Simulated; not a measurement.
## Be (Im-3m, 1 atom in the cell): a soft mode frozen in

Wanted: the energy along a soft mode of Be (Im-3m, 1 atom in the cell) and the structure at the end.

Main program and level: unnamed code; DFT PBEsol, scalar-relativistic, plane waves, PAW.

This is not the structure that Be takes at ambient pressure and room temperature (hexagonal, No. 194); it is a model or a phase of other conditions.

**1. Set-up**

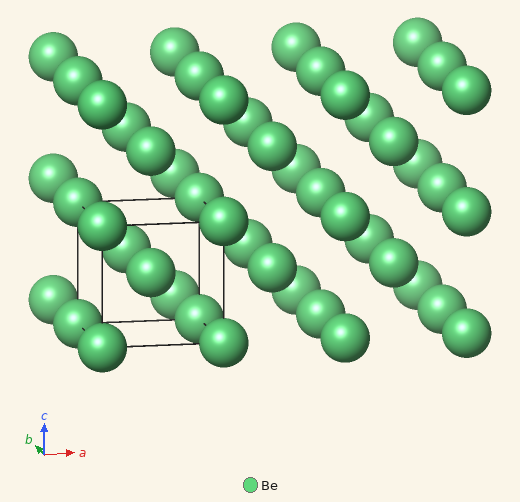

Start, viewed slightly off an axis; beryllium green. 3×2×2 cells are drawn. This picture shows the conventional cell, with its axes. Some periodic images of atoms are drawn too.

**2. The dispersion**

The cell comes from relaxations at this level that are not shown. Stability and thermal properties need the whole zone. Linear response on a 6×6×6 q mesh gives force constants as far as a supercell of that size would.

input.yaml

```yaml
crystal:
  lattice:
    - [-1.2464343307, 1.2464343307, 1.2464343307]
    - [1.2464343307, -1.2464343307, 1.2464343307]
    - [1.2464343307, 1.2464343307, -1.2464343307]
  atoms:
    - { symbol: Be, position: [0.0, 0.0, 0.0] }
kpoints:
  mp_grid: { grid: [24, 24, 24] }
hamiltonian:
  xc: pbesol
scf:
  occupations: { method: methfessel_paxton, width: 0.15 }
output:
  eigenvalues: true
phonons:
  method: dfpt
  qmesh: [6, 6, 6]
  temperatures: { t_max: 1000, t_step: 50 }
  qpath:
    path:
      - [[0.0, 0.0, 0.0], [0.5, -0.5, 0.5], [0.0, 0.0, 0.5], [0.0, 0.0, 0.0], [0.25, 0.25, 0.25], [0.5, -0.5, 0.5]]
      - [[0.25, 0.25, 0.25], [0.0, 0.0, 0.5]]
    npoints: 10
```

Started as:

```
> dft run input.yaml --threads 4 --pin off --max-ram 7168MiB --backend cpu --events-out ev --progress --plain --runs-dir out
```

Numbers of over 12 decimals in the logs are rounded to 6 here.

Log:

```text
Engine: dft, aarch64-unknown-linux-gnu
Pseudopotentials: kind: paw
Pseudopotential: Be, paw, valence charge 2, recommended cutoff 420 eV (normal), Be.paw
Functional definition: PBEsol
  exchange = pbesol_x
  correlation = pbesol_c
Crystal: 1 atoms, lattice volume = 7.746 Å³
Basis set: ecut = 420 eV, 141 PW (Γ), exchange–correlation on 30×30×30 points (8 copies of the dense FFT grid, shifted against one another)
Bands: 5, of which v1, the nominal top of the filled ones, is band 1 counted from 1 (0 counted from 0)
Symmetry: 48 space group operations
k-points: 413 of 13824
Non-local potential: Be, projectors of the file, l = 0: 2, l = 1: 2, l = 2: 1
PAW form: soft (Blöchl's): semilocal exchange-correlation on the pseudo side does not see the compensation charge
PAW frozen core: Be, regenerated for the run's functional, and the local potential with it (the file was generated under x = pbe(κ = 0.804, μ = 0.219515), c = pbe(β = 0.066725))
PAW one-centre angular grid: Be, 110 points (default); XC on 64 Gauss nodes
Initial density: superposition of atomic densities (neutral atoms: chi_scale 0, normalization atom), corrected by the library's trained network
Initial wavefunctions: pseudopotential atomic-orbital guess
Functional: x = pbesol(κ = 0.804, μ = 0.123457), c = pbesol(β = 0.046)
SCF iter   1: F=—  HF=-90.251449 eV  |F-HF|=—  |Δ(HF+E_count)|=         —  Δρ=6.59e-4  dr2=1.81e-5  ethr=1.77e-3  ⟨swp⟩=4.5  Hψ=18911  notcnv=0
preconditioner: auto → none  [metal: Δε(μ)=0.047 eV  Ē_g=19.158 eV  σ=0.150 eV  W_gap=0.26  n_scr=0 (ndim 8)  ℏωp=18.9 eV  f_vac=0.000  D(μ)=0.20/eV (n_scr^D=0)]
SCF iter   2: F=—  HF=-90.251406 eV  |F-HF|=—  |Δ(HF+E_count)|=   4.24e-5  S|Δr|=    0.00e0  Δρ=3.05e-4  dr2=3.68e-6  ethr=9.06e-7  ⟨swp⟩=1.8  Hψ=5720  notcnv=0
SCF iter   3: F=—  HF=-90.251384 eV  |F-HF|=—  |Δ(HF+E_count)|=   2.20e-5  S|Δr|=    0.00e0  Δρ=1.59e-5  dr2=1.19e-8  ethr=1.84e-7  ⟨swp⟩=2.0  Hψ=2620  notcnv=0
SCF iter   4: F=—  HF=-90.251384 eV  |F-HF|=—  |Δ(HF+E_count)|=   9.94e-9  S|Δr|=    0.00e0  Δρ=9.55e-7  dr2=2.22e-11  ethr=5.96e-10  ⟨swp⟩=1.0  Hψ=2210  notcnv=0
SCF iter   5: F=-90.251384 eV  HF=-90.251384 eV  |F-HF|=3.98e-13  |Δ(HF+E_count)|=  8.26e-11  S|Δr|=    0.00e0  Δρ=1.79e-7  dr2=6.03e-13  ethr=1.00e-12  ⟨swp⟩=3.9  Hψ=4236  notcnv=0
SCF 1 converged in 5 iterations: F = -90.251384 eV  dr2 = 6.03e-13
  greatest PAW one-centre occupation: 0.352 electrons in one spin orbital (limit 2), on the Be atom at site 0 (counted from 0), in its partial waves of l = 0
NSCF: frozen V_eff on 413 k-points
NSCF: frozen V_eff on 1063 k-points
DFPT response loops at q = (0, 0, 0) (fractional): preconditioner auto → Kerker (q_TF=auto, 2.177 Å⁻¹) (partly filled bands, converged f_vac=0.000); β = 1.00, the filter's whole step (`scf.mixing.beta` (0.50) is not read by the response loops under this deck's `scf.mixing.preconditioner`; to damp them name `kerker` or `kerker_dos`, under which they read `scf.mixing.beta`, and type it under 1.00, their step now; both keys bind the ground state too); Broyden in place of MSR1
NSCF: frozen V_eff on 14400 k-points
DFPT response loops at q = (0, 0, 0.166667) (fractional): mixed as the last ones told, above
NSCF: frozen V_eff on 14400 k-points
DFPT response loops at q = (0, 0, 0.333333) (fractional): mixed as the last ones told, above
NSCF: frozen V_eff on 7228 k-points
DFPT response loops at q = (0, 0, -0.5) (fractional): mixed as the last ones told, above
NSCF: frozen V_eff on 27648 k-points
DFPT response loops at q = (0, 0.166667, 0.166667) (fractional): mixed as the last ones told, above
NSCF: frozen V_eff on 27648 k-points
DFPT response loops at q = (0, 0.166667, 0.333333) (fractional): mixed as the last ones told, above
NSCF: frozen V_eff on 14400 k-points
DFPT response loops at q = (0, 0.333333, 0.333333) (fractional): mixed as the last ones told, above
NSCF: frozen V_eff on 14400 k-points
DFPT response loops at q = (0.166667, 0.166667, 0.166667) (fractional): mixed as the last ones told, above
NSCF: frozen V_eff on 13872 k-points
DFPT response loops at q = (0.166667, 0.166667, 0.333333) (fractional): mixed as the last ones told, above
NSCF: frozen V_eff on 7512 k-points
DFPT response loops at q = (0.166667, 0.166667, -0.166667) (fractional): mixed as the last ones told, above
NSCF: frozen V_eff on 14400 k-points
DFPT response loops at q = (0.166667, 0.333333, -0.333333) (fractional): mixed as the last ones told, above
NSCF: frozen V_eff on 14400 k-points
DFPT response loops at q = (0.166667, -0.5, -0.5) (fractional): mixed as the last ones told, above
NSCF: frozen V_eff on 27648 k-points
DFPT response loops at q = (0.166667, -0.5, -0.333333) (fractional): mixed as the last ones told, above
NSCF: frozen V_eff on 7512 k-points
DFPT response loops at q = (0.333333, 0.333333, -0.333333) (fractional): mixed as the last ones told, above
NSCF: frozen V_eff on 14400 k-points
DFPT response loops at q = (0.333333, -0.5, -0.5) (fractional): mixed as the last ones told, above
NSCF: frozen V_eff on 2126 k-points
DFPT response loops at q = (-0.5, -0.5, -0.5) (fractional): mixed as the last ones told, above
SCF converged after 5 iterations
Stability not checked: this state was not tested for a lower state beside it, because cold or Methfessel-Paxton smearing, or corrected tetrahedra, fill the levels in a way that the test cannot read (fill_not_monotonic; see scf.lower_state_search)
Free energy (F): -90.251384 eV
Harris-Foulkes:  -90.251384 eV  (|F-HF|=3.98e-13)
Internal energy: -90.251161 eV  (E = F + TS)
E sigma→0 (E₀):  -90.251329 eV
Entropy (-TS):   -0.000223 eV (-0.223 meV/atom)
Fermi energy:    9.271385 eV
--- Per-component energies (eV) ---
  E_band       = 6.448203
  E_kinetic    = 21.441864
  E_local      = 3.038273  (includes V_loc(G=0)·N_el)
  E_nonlocal   = 4.305743
  E_hartree    = 0.021032
  E_xc         = -19.804956
  E_vxc        = -21.026770  (∫ρ·V_xc dr)
  E_paw        = -57.219783  (= ΣΔE_a)
  E_vpaw       = -1.352971  (= ΣTr[D̂ρ^β])
  E_aug_tail   = -0.000001  (compensation charges beyond the density's cutoff)
  E_ewald      = -42.042866
  E_core_change = 0.009531  (= ΣΔE_core)
  E_smearing   = -0.000223  (= −TS)
  E_closure    = 0.000000  (closes the sum)
  Σ components = -90.251384   (vs F -90.251384, Δ=0.00e0)
--- Band table (eV; the first three rows and the last of 413) ---
  k-point 0: bands = ["-3.1499", "28.7640", "28.7640", "28.7640", "40.1041"]
  k-point 1: bands = ["-3.0888", "28.4593", "28.5058", "28.6906", "39.2553"]
  k-point 2: bands = ["-2.9057", "27.5214", "27.8301", "28.4737", "37.4712"]
  k-point 412: bands = ["13.1612", "13.1612", "13.1612", "19.0405", "19.0405"]
--- Phonons (Γ-DFPT): 1 representative perturbation + reference (Σ response iterations 3) ---
  ASR residual: 1.627e-5 → 0.000e0 eV/Å²; symmetrization residual: 6.291e-16 eV/Å²
  ASR residual per site (eV/Å²): 1.63e-5
  Γ frequencies (cm⁻¹): 0.00 0.00 0.00
--- Phonons (arbitrary-q DFPT): 16 irreducible q on the 6×6×6 mesh ---
  q = [0.0000, 0.0000, 0.0000] (star 1, of the zone-centre solve; hermiticity 4.95e-12, symmetrization 3.87e-11): -0.00 -0.00 0.00
  q = [0.0000, 0.0000, 0.1667] (star 12, 2 solved perturbations in 10956 linear systems a pass and spin channel, the states on 7200 of 13824 k-point pairs; hermiticity 6.16e-16, symmetrization 1.73e-14): 80.29 317.31 362.42
  q = [0.0000, 0.0000, 0.3333] (star 12, 2 solved perturbations in 10956 linear systems a pass and spin channel, the states on 7200 of 13824 k-point pairs; hermiticity 5.78e-17, symmetrization 5.51e-15): 58.80 531.34 582.36
  q = [0.0000, 0.0000, -0.5000] (star 6, 2 solved perturbations in 5577 linear systems a pass and spin channel, the states on 3614 of 13824 k-point pairs; hermiticity 5.30e-12, symmetrization 3.08e-12): -39.98 604.92 669.75
  q = [0.0000, 0.1667, 0.1667] (star 24, 2 solved perturbations in 21024 linear systems a pass and spin channel, the states on 13824 of 13824 k-point pairs; hermiticity 2.82e-9, symmetrization 6.56e-15): 212.96 340.20 592.12
  q = [0.0000, 0.1667, 0.3333] (star 48, 3 solved perturbations on 13824 of 13824 k-point pairs: no pair is spared here; hermiticity 1.31e-9, symmetrization 4.58e-18): 268.94 535.98 657.15
  q = [0.0000, 0.3333, 0.3333] (star 8, 1 solved perturbation on 7200 of 13824 k-point pairs; hermiticity 1.79e-15, symmetrization 5.57e-15): 422.19 561.25 561.25
  q = [0.1667, 0.1667, 0.1667] (star 8, 1 solved perturbation on 7200 of 13824 k-point pairs; hermiticity 7.73e-16, symmetrization 7.47e-15): 276.70 276.70 686.11
  q = [0.1667, 0.1667, 0.3333] (star 12, 2 solved perturbations in 10692 linear systems a pass and spin channel, the states on 6936 of 13824 k-point pairs; hermiticity 1.09e-15, symmetrization 5.34e-15): 269.15 510.67 552.54
  q = [0.1667, 0.1667, -0.1667] (star 6, 2 solved perturbations in 5784 linear systems a pass and spin channel, the states on 3756 of 13824 k-point pairs; hermiticity 1.29e-15, symmetrization 6.70e-15): 358.60 379.44 379.44
  q = [0.1667, 0.3333, -0.3333] (star 24, 3 solved perturbations on 7200 of 13824 k-point pairs; hermiticity 6.65e-10, symmetrization 8.54e-16): 398.05 543.42 588.86
  q = [0.1667, -0.5000, -0.5000] (star 12, 2 solved perturbations in 10956 linear systems a pass and spin channel, the states on 7200 of 13824 k-point pairs; hermiticity 1.85e-10, symmetrization 9.11e-11): 397.33 619.14 679.63
  q = [0.1667, -0.5000, -0.3333] (star 24, 2 solved perturbations in 21024 linear systems a pass and spin channel, the states on 13824 of 13824 k-point pairs; hermiticity 1.15e-9, symmetrization 3.93e-15): 494.33 580.85 651.49
  q = [0.3333, 0.3333, -0.3333] (star 6, 2 solved perturbations in 5784 linear systems a pass and spin channel, the states on 3756 of 13824 k-point pairs; hermiticity 2.90e-16, symmetrization 2.50e-15): 594.14 594.14 603.48
  q = [0.3333, -0.5000, -0.5000] (star 12, 2 solved perturbations in 10956 linear systems a pass and spin channel, the states on 7200 of 13824 k-point pairs; hermiticity 1.26e-10, symmetrization 6.33e-11): 595.00 637.42 641.71
  q = [-0.5000, -0.5000, -0.5000] (star 1, 1 solved perturbation on 1063 of 13824 k-point pairs; hermiticity 1.19e-11, symmetrization 5.94e-12): 664.63 664.63 664.63
  sum rule: each row above includes the acoustic sum rule's correction from the zone centre's row sums; it moved no ω² by more than (0.70 cm⁻¹)²
  mesh force constants: q→R imaginary residual 0.00e0; ASR residual 1.627e-5 → 0.000e0 eV/Å²; symmetrization residual 8.882e-15 eV/Å²
  interpolated dispersion: 62 rows × 3 modes
  density of states and harmonic sums: on the 36×36×36 q-mesh, interpolated from the force constants of a 6×6×6 supercell (no non-analytic term)
  largest difference from the sums on the solved wave vectors: F 5.00e-3 eV, S 8.53e-6 and C_V 3.54e-6 eV/K
  zero-point energy: 0.088432 eV/cell   skipped modes (ω ≤ 0): 6, of them read as no rigid motion or as one in doubt: 3 (6.430e-4 modes/cell left out, lowest -39.98 cm⁻¹)   left out of the sums: 2.36e-4 of the cell's modes: C_V's classical limit lies that fraction below 3 k_B per atom; for a crystal, a wire or a layer, F and S can be off by more, and a phonons.interpolated_qmesh denser along its periods is the remedy for the sampling
```

The job ended after 2.6 min (4 threads of Arm Neoverse V1, shared host; peak memory 1.5 GiB).

Numbers from this step:

```yaml
volume_per_atom: 7.746 Å³
gap_on_the_k_mesh: 0 eV
sum_rule_residual_before_enforcement: 1.63e-5 eV/Å²
lowest_frequency_on_the_path: -39.98 cm⁻¹
highest_frequency_on_the_path_or_at_a_solved_wavevector: 686.1 cm⁻¹
lowest_mode_on_the_q_mesh_acoustic_modes_at_gamma_apart: -39.98 cm⁻¹
```

Frequencies (cm⁻¹) solved at each irreducible wavevector; negative means imaginary. Frequencies by wavevector, by row:

| q in reciprocal lattice units | star | mode 1 | mode 2 | mode 3 |
| --- | --- | --- | --- | --- |
| 0 0 0 | 1 | 0 | 0 | 0 |
| 0 0 0.1667 | 12 | 80.3 | 317.3 | 362.4 |
| 0 0 0.3333 | 12 | 58.8 | 531.3 | 582.4 |
| 0 0 -0.5 | 6 | -40 | 604.9 | 669.8 |
| 0 0.1667 0.1667 | 24 | 213 | 340.2 | 592.1 |
| 0 0.1667 0.3333 | 48 | 268.9 | 536 | 657.1 |
| 0 0.3333 0.3333 | 8 | 422.2 | 561.2 | 561.2 |
| 0.1667 0.1667 0.1667 | 8 | 276.7 | 276.7 | 686.1 |
| 0.1667 0.1667 0.3333 | 12 | 269.1 | 510.7 | 552.5 |
| 0.1667 0.1667 -0.1667 | 6 | 358.6 | 379.4 | 379.4 |
| 0.1667 0.3333 -0.3333 | 24 | 398.1 | 543.4 | 588.9 |
| 0.1667 -0.5 -0.5 | 12 | 397.3 | 619.1 | 679.6 |
| 0.1667 -0.5 -0.3333 | 24 | 494.3 | 580.9 | 651.5 |
| 0.3333 0.3333 -0.3333 | 6 | 594.1 | 594.1 | 603.5 |
| 0.3333 -0.5 -0.5 | 12 | 595 | 637.4 | 641.7 |
| -0.5 -0.5 -0.5 | 1 | 664.6 | 664.6 | 664.6 |

Interpolated from a 6×6×6 q mesh. Phonon branches along the path, in cm⁻¹:

| point | branch 1 | branch 2 | branch 3 |
| --- | --- | --- | --- |
| Γ | 0 | 0 | 0 |
| H | 665 | 665 | 665 |
| N | -40 | 605 | 670 |
| Γ | 0 | 0 | 0 |
| P | 426 | 426 | 426 |
| H | 665 | 665 | 665 |
| jump to P | 426 | 426 | 426 |
| N | -40 | 605 | 670 |

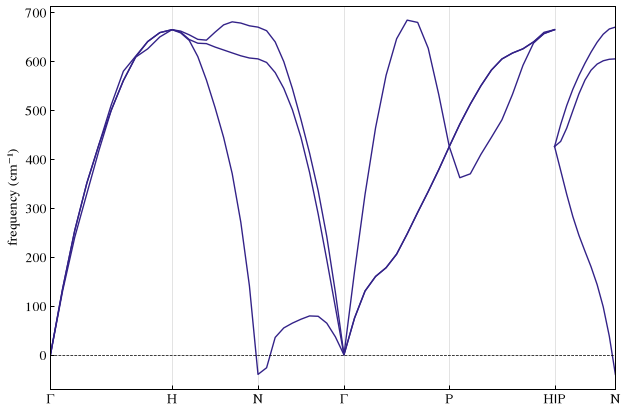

Phonon branches along the path.

Symmetry leaves 16 wavevectors to solve. The lowest mode among them, the acoustic zeros apart, lies at q = (0, 0, -0.5) and is imaginary, 40.0i cm⁻¹, so the energy falls along it.

**3. The mode frozen in, largest atomic shift 0 Å**

The mode followed lies at q = (0, 0, -0.5) with frequency 40.0i cm⁻¹, the softest among the wavevectors solved. At small amplitude the distorted cell has space group no. 63 by a symmetry search on the positions. The undistorted cell that holds it gives the zero of energy on the same k mesh.

System of this step: Be. Symmetry: Im-3m, No. 229, cubic system. The conventional cell has a = 2.493 Å, b = 2.493 Å, c = 2.493 Å, α = 90.00°, β = 90.00°, γ = 90.00°. Nearest to Be lie 8 Be at 2.16 Å.

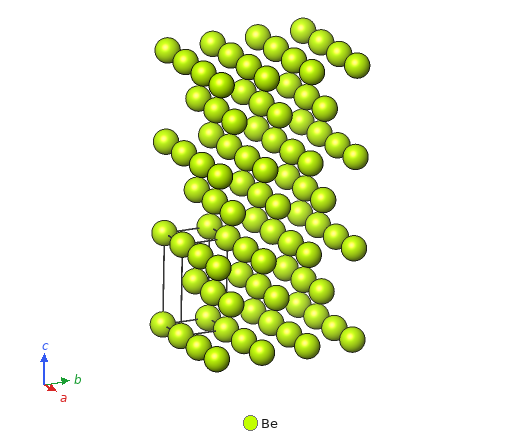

The cell of this step (beryllium green). 3×3×3 cells are drawn. Some periodic images of atoms are drawn too.

input.yaml

```yaml
crystal:
  lattice:
    - [-1.2464343307, 1.2464343307, 1.2464343307]
    - [1.2464343307, -1.2464343307, 1.2464343307]
    - [2.4928686614, 2.4928686614, 0.0]
  atoms:
    - { symbol: Be, position: [0.0, 0.0, 0.0] }
    - { symbol: Be, position: [0.5, 0.5, 0.5] }
kpoints:
  mp_grid: { grid: [18, 18, 12] }
hamiltonian:
  xc: pbesol
scf:
  occupations: { method: methfessel_paxton, width: 0.15 }
output:
  forces: true
  stress: true
  eigenvalues: true
```

Log:

```text
[...]
Crystal: 2 atoms, lattice volume = 15.492 Å³
Basis set: ecut = 420 eV, 291 PW (Γ), exchange–correlation on 30×30×48 points (8 copies of the dense FFT grid, shifted against one another)
Bands: 6, of which v1, the nominal top of the filled ones, is band 2 counted from 1 (1 counted from 0)
Symmetry: 16 space group operations
[...]
k-points: 637 of 3888
[...]
Internal energy: -180.504800 eV  (E = F + TS)
E sigma→0 (E₀):  -180.504817 eV
Entropy (-TS):   -0.000022 eV (-0.011 meV/atom)
Fermi energy:    9.152555 eV
[...]
--- Stress (GPa, compression-positive) ---
        0.524482      -0.147334       0.000000
       -0.147334       0.524482       0.000000
        0.000000       0.000000      -1.157188
  P = ⅓ Tr σ = -0.0361 GPa (-0.361 kbar)
--- Band table (eV; the first three rows and the last of 637) ---
[...]
[key lines of the parts left out:]
SCF converged after 3 iterations
Free energy (F): -180.504822 eV
```

Elapsed: 1.1 s, on 4 threads; peak memory 0.34 GiB; 3.8 s of CPU time.

This step gave:

- pressure: -0.03607 GPa
- energy from the undistorted cell: 0 meV/atom

The run ends at a pressure of -0.04 GPa.

**4. The mode frozen in, largest atomic shift 0.14 Å**

The atoms are moved along the unstable eigenvector, the largest shift by 0.14 Å, with the cell fixed.

input.yaml, the sections that differ from step 3:

```yaml
crystal:
  lattice:
    - [-1.2464343307, 1.2464343307, 1.2464343307]
    - [1.2464343307, -1.2464343307, 1.2464343307]
    - [2.4928686614, 2.4928686614, 0.0]
  atoms:
    - { symbol: Be, position: [-0.0397112575, 0.0397112575, 0.0] }
    - { symbol: Be, position: [0.5397112575, 0.4602887425, 0.5] }
# kpoints, hamiltonian, scf, output: as in step 3
```

Log:

```text
[...]
Crystal: 2 atoms, lattice volume = 15.492 Å³
Basis set: ecut = 420 eV, 291 PW (Γ), exchange–correlation on 30×30×48 points (8 copies of the dense FFT grid, shifted against one another)
Bands: 6, of which v1, the nominal top of the filled ones, is band 2 counted from 1 (1 counted from 0)
Symmetry: 8 space group operations
[...]
k-points: 637 of 3888
[...]
atom   1  Be     0.02269304    -0.02269304     0.00000000
  atom   2  Be    -0.02269304     0.02269304     0.00000000
  max |Σ_I F_I| component: 6.94e-18 eV/Å
--- Stress (GPa, compression-positive) ---
        5.037412      -6.705627       0.000000
       -6.705627       5.037412       0.000000
       -0.000000       0.000000      -6.485555
  P = ⅓ Tr σ = 1.1964 GPa (11.964 kbar)
--- Band table (eV; the first three rows and the last of 637) ---
[...]
[key lines of the parts left out:]
SCF converged after 4 iterations
Free energy (F): -180.510620 eV
Fermi energy:    8.903211 eV
```

Elapsed: 1.4 s, on 4 threads; peak memory 0.35 GiB; 4.7 s of CPU time.

Numbers from this step:

| Item | Value |
| --- | --- |
| pressure | 1.196 GPa |
| energy from the undistorted cell | -2.861 meV/atom |

The energy, extrapolated to zero smearing, is -2.86 meV/atom against the undistorted cell.

The run ends at a pressure of 1.20 GPa, with forces up to 0.032 eV/Å.

**5. Energy along the mode, all amplitudes (two of the runs are shown above)**

An imaginary frequency means negative curvature, so the energy should fall and then rise again as anharmonic terms take over.

Numbers from this step:

- depth at the lowest point sampled: 2.861 meV/atom
- largest atomic shift at that point: 0.14 Å

Table of energy from the parent by largest atomic shift:

| largest atomic shift (Å) | energy from the parent (meV/atom) |
| --- | --- |
| 0.000 | 0 |
| 0.040 | -0.372 |
| 0.080 | -1.09 |
| 0.140 | -2.86 |
| 0.220 | 1.08 |
| 0.320 | 52.6 |

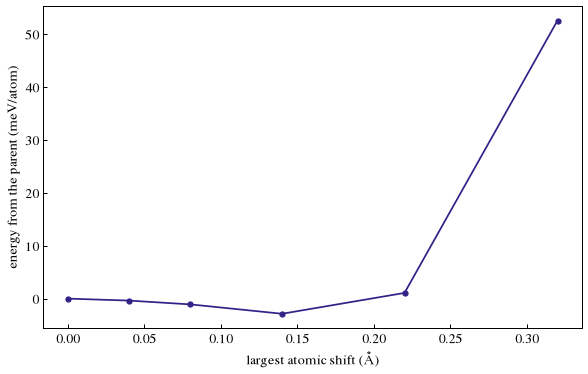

Energy from the parent, plotted against largest atomic shift.

Displacement at unit largest shift by atom:

| atom | x (Å) | y (Å) | z (Å) | size |
| --- | --- | --- | --- | --- |
| Be1 | 0.707 | -0.707 | 0.000 | 1.000 |
| Be2 | -0.707 | 0.707 | 0.000 | 1.000 |

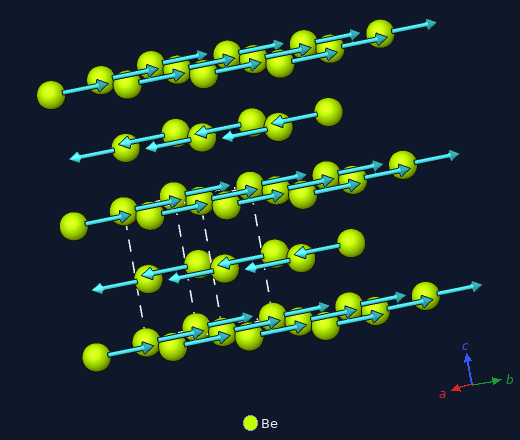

Displacement at unit largest shift as arrows, the longest 1.000 Å. 2×3×2 cells are drawn. Some periodic images of atoms are drawn too.

The lowest of the steps tried is at 0.14 Å, 2.86 meV/atom below the parent; the bottom of the well need not coincide with a step.

[end of part 1 of 2]

[Logs are printed without paths, hosts, clocks, repeated set-up lines and the standing remarks that a program may print on its own settings, such as how far it seeks lower states.]

[Hosts, paths, dates, database ids (printed as entryN), source tags and the programs' standing remarks are cut or masked in the printed files.]
